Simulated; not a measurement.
# Atomic motion in the optical modes of GeI₂

GeI₂ (space group P3̄m1, No. 164). The arrows show how the atoms move in three of the vibrations at the zone centre; half a period later all arrows turn round. Modes computed with PBEsol by linear response (a plane-wave cutoff of 420 eV and 9 × 9 × 4 k-points), at the computed lattice constants.

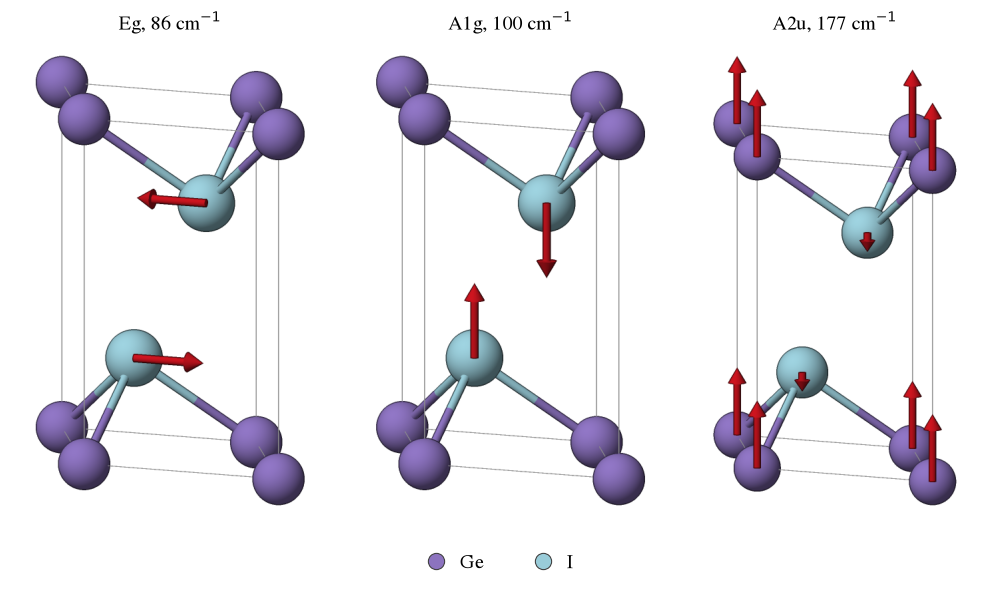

The Eg mode at 86 cm⁻¹ is twofold, so the motion can also point elsewhere; in it the Ge atom stays at rest and the I atoms move. It absorbs no infrared light. The A1g mode at 100 cm⁻¹: the Ge atom stays at rest and the I atoms move. It absorbs no infrared light. The A2u mode at 177 cm⁻¹: Ge has 78 % of the kinetic energy. For polar vibrations these are the transverse frequencies; the longitudinal partner, which the crystal's own electric field lifts, lies higher.

Its layers are held together partly by dispersion forces, which PBEsol leaves out, so spacings and soft modes between them are uncertain.

Cost of the run (DFPT phonons, PBEsol, GeI2, 3 atoms, k-mesh 9×9×4, cutoff 420 eV): 3.7 min of wall time on 2 threads of Arm Neoverse V2, shared host.
